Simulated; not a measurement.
# HO+ (singlet): a spread of methods, bases and active spaces at distance O1–H2 = 1.037 Å

Aim: run HO+ (singlet) at one geometry under a spread of methods, basis sets, frozen cores, active spaces and options, and see what each costs and gives.

Computed with an electronic-structure code, Gaussian basis. Level: the settings change from run to run.

### 1 The geometry

The geometry derives from a PBE0/def2-TZVP stationary point (not a proven minimum). One bond is set to the value named and the two fragments are kept rigid.

2 atoms, charge 1, spin multiplicity 1.

Atoms are counted from 1 here; the program's logs count them from 0.

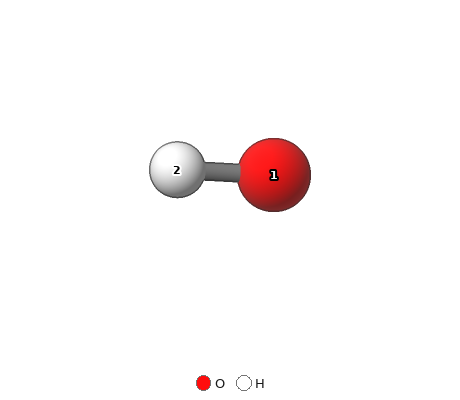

The structure; oxygen red, hydrogen white; atoms are numbered from 1 in the order of the file.

Coordinates:

```
O     0.0000    0.0000    0.0000
H     0.0000    0.0000    1.0366
```

### 2 CISDTQ/6-31G*

Contents of in.yaml:

```yaml
crystal:
  periodic: [false, false, false]
  atoms:
    - {symbol: O, position_ang: [0.000000, 0.000000, 0.000000]}
    - {symbol: H, position_ang: [0.000000, 0.000000, 1.036612]}
basis:
  gaussian: {orbitals: "6-31G*"}
total_charge: 1
correlation: {active_space: {ras: {orbitals: [3, 0, 13], electrons: 6, max_holes: 4, max_particles: 4}, fixed_orbitals: true}}
output: {forces: true}
```

Run with:

```
> dft run in.yaml --threads 1 --pin off --events-out ev --progress --plain --max-ram 2393MiB
```

Standard output:

```text
Functional definition: HF
  name "HF"
  cite "Fock, Z. Phys. 61, 126 (1930) doi:10.1007/BF01340294"
  parent pbe
  exchange = exact_x
  correlation = 0
157 factors; integrals over basis functions are off by at most 7.9e-4 eV
mean field evaluation 1: about -2035.7047 eV, gradient 1.7e1 eV
mean field evaluation 2: about -2035.7038 eV, gradient 1.7e1 eV
mean field evaluation 4: about -2036.2233 eV, gradient 6.0e-1 eV
mean field evaluation 8: about -2036.2244 eV, gradient 2.6e-4 eV
mean field evaluation 16: about -2036.2244 eV, gradient 2.6e-4 eV
mean field -2036.22438278 eV, -74.8298658648 hartree, gradient 1.9e-6 eV, S^2 0.000000; 2 other end points of the search recorded, 0 dependent functions left out
reference -2036.22438278 eV, -74.8298658648 hartree; 4, 4 occupied and 13, 13 virtual orbitals, 157 factors
state -2040.76338775 eV, -74.9966712209 hartree
the calculation of the forces begins
Total energy: -2040.76338775 eV, -74.9966712209 hartree
Atom 0 at     0.000000     0.000000     0.000000 Å, force     0.000000     0.000000    -0.139837 eV/Å
Atom 1 at     0.000000     0.000000     1.036612 Å, force    -0.000000    -0.000000     0.139837 eV/Å
Dipole moment:     0.000000     0.000000     0.448404 e Å
```

Run time: 1.5 s. Hardware: 1 thread of Intel Xeon at 2.50GHz, shared host.

From the report: 24,704 determinants.

### 3 CCSD(T) on UHF/STO-3G

Contents of in.yaml:

```yaml
crystal:
  periodic: [false, false, false]
  atoms:
    - {symbol: O, position_ang: [0.000000, 0.000000, 0.000000]}
    - {symbol: H, position_ang: [0.000000, 0.000000, 1.036612]}
basis:
  gaussian: {orbitals: STO-3G}
total_charge: 1
magnetization: {spin_polarized: true, initial_magnetization: 0}
correlation: {method: ccsd_t, electrons: all, diis_vectors: 4}
accuracy: high
```

Launched as before.

Standard output (excerpt; [...] marks lines left out):

```text
Functional definition: HF
  name "HF"
  cite "Fock, Z. Phys. 61, 126 (1930) doi:10.1007/BF01340294"
  parent pbe
[...]
77 factors; integrals over basis functions are off by at most 2.4e-8 eV
[...]
mean field -2013.53029225 eV, -73.9958734205 hartree, gradient 3.2e-8 eV, S^2 1.000000; 9 other end points of the search recorded, 0 dependent functions left out
determinant -2013.53029225 eV, -73.9958734205 hartree, with singles and doubles -2015.47021512 eV, -74.0671642710 hartree
determinant -2010.94823405 eV, -73.9009845318 hartree, with singles and doubles -2012.29057960 eV, -73.9503148208 hartree
reference -2013.53029225 eV, -73.9958734205 hartree; 4, 4 occupied and 2, 2 virtual orbitals, 77 factors
second order -0.38617020 eV of doubles, -0.00000000 eV of singles
cycle   1  -1.94101704 eV  change   -1.1e-3 eV  update   2.6e-3
[...]
cycle  19  -1.93510832 eV  change  -2.1e-10 eV  update  6.8e-10
perturbative correction -0.00093337 eV, -0.0000343007 hartree
WARN: the results are in doubt because among natural orbitals full CI differs from the method by +2.764 eV
Total energy: -2015.46633395 eV, -74.0670216404 hartree
In doubt: among natural orbitals full CI differs from the method by +2.764 eV
```

Wall time 0.62 s (1 thread of Intel Xeon at 2.50GHz, shared host).

From the report: ⟨S²⟩ of the determinant 1.000 (pure singlet: 0.00); correlation -1.9360 eV; T1 0.006; largest double amplitude 1.01. The determinant is far from a pure spin state, so its energy mixes those of several spin states (harmless only where they are near-degenerate, as at dissociation). Mind the lines of doubt at the end of the log.

### 4 HF/6-31G*

Contents of in.yaml:

```yaml
crystal:
  periodic: [false, false, false]
  atoms:
    - {symbol: O, position_ang: [0.000000, 0.000000, 0.000000]}
    - {symbol: H, position_ang: [0.000000, 0.000000, 1.036612]}
basis:
  gaussian: {orbitals: "6-31G*"}
total_charge: 1
magnetization: {spin_polarized: false}
hamiltonian: {xc: hf}
accuracy: high
output: {forces: true, orbitals: {seedname: orbitals}}
```

The command is unchanged.

Standard output:

```text
Functional definition: HF
  name "HF"
  cite "Fock, Z. Phys. 61, 126 (1930) doi:10.1007/BF01340294"
  parent pbe
  exchange = exact_x
  correlation = 0
243 factors; integrals over basis functions are off by at most 4.3e-9 eV
mean field evaluation 1: about -2035.7047 eV, gradient 1.7e1 eV
mean field evaluation 2: about -2035.7038 eV, gradient 1.7e1 eV
mean field evaluation 4: about -2036.2233 eV, gradient 6.0e-1 eV
mean field evaluation 8: about -2036.2244 eV, gradient 2.6e-4 eV
mean field -2036.22437467 eV, -74.8298655668 hartree, gradient 2.8e-8 eV, S^2 0.000000; 0 other end points of the search recorded, 0 dependent functions left out
the calculation of the forces begins
reference -2036.22437467 eV, -74.8298655668 hartree; 4, 4 occupied and 13, 13 virtual orbitals, 243 factors
Total energy: -2036.22437467 eV, -74.8298655668 hartree
Atom 0 at     0.000000     0.000000     0.000000 Å, force    -0.000000     0.000000     0.859590 eV/Å
Atom 1 at     0.000000     0.000000     1.036612 Å, force     0.000000    -0.000000    -0.859590 eV/Å
Dipole moment:    -0.000000     0.000000     0.475736 e Å
```

It took 0.24 s on 1 thread of Intel Xeon at 2.50GHz, shared host.

### 5 HF/def2-mTZVP

Contents of in.yaml:

```yaml
crystal:
  periodic: [false, false, false]
  atoms:
    - {symbol: O, position_ang: [0.000000, 0.000000, 0.000000]}
    - {symbol: H, position_ang: [0.000000, 0.000000, 1.036612]}
basis:
  gaussian: {orbitals: def2-mTZVP}
total_charge: 1
magnetization: {spin_polarized: true, initial_magnetization: 0}
hamiltonian: {xc: hf}
output: {forces: true, orbitals: {seedname: orbitals}}
```

Launched as before.

Standard output (excerpt; [...] marks lines left out):

```text
Functional definition: HF
  name "HF"
  cite "Fock, Z. Phys. 61, 126 (1930) doi:10.1007/BF01340294"
  parent pbe
[...]
239 factors; their error is unknown
[...]
mean field -2039.73603318 eV, -74.9589166366 hartree, gradient 1.5e-6 eV, S^2 1.006982; 2 other end points of the search recorded, 0 dependent functions left out
[...]
reference -2039.73603318 eV, -74.9589166366 hartree; 4, 4 occupied and 23, 23 virtual orbitals, 239 factors
Total energy: -2039.73603318 eV, -74.9589166366 hartree
Atom 0 at     0.000000     0.000000     0.000000 Å, force     0.000000     0.000000     1.061285 eV/Å
Atom 1 at     0.000000     0.000000     1.036612 Å, force    -0.000000    -0.000000    -1.061285 eV/Å
Dipole moment:     0.000000     0.000000     0.452224 e Å
```

Wall time 0.34 s (1 thread of Intel Xeon at 2.50GHz, shared host).

From the report: ⟨S²⟩ of the determinant 1.007 (pure singlet: 0.00). The determinant is far from a pure spin state, so its energy mixes those of several spin states (harmless only where they are near-degenerate, as at dissociation).

### 6 The runs in one table

 † marks a result that the program doubts.

```csv
level,correlated,functions,energy (eV),time
CISDTQ/6-31G*,outside noble gas,17,-2040.7634,1.5 s
CCSD(T) on UHF/STO-3G †,all,6,-2015.4663,0.62 s
HF/6-31G*,,17,-2036.2244,0.24 s
HF/def2-mTZVP,,27,-2039.7360,0.34 s
```

### 7 Outcome

| quantity | value |
| --- | --- |
| runs | 4 |
| quickest | HF/6-31G*, 0.24 s |
| slowest | CISDTQ/6-31G*, 1.5 s |

**Reading.** Total energies in different bases or with other cores can't be set against each other. CISDTQ/6-31G* took 6 times as long as HF/6-31G*.
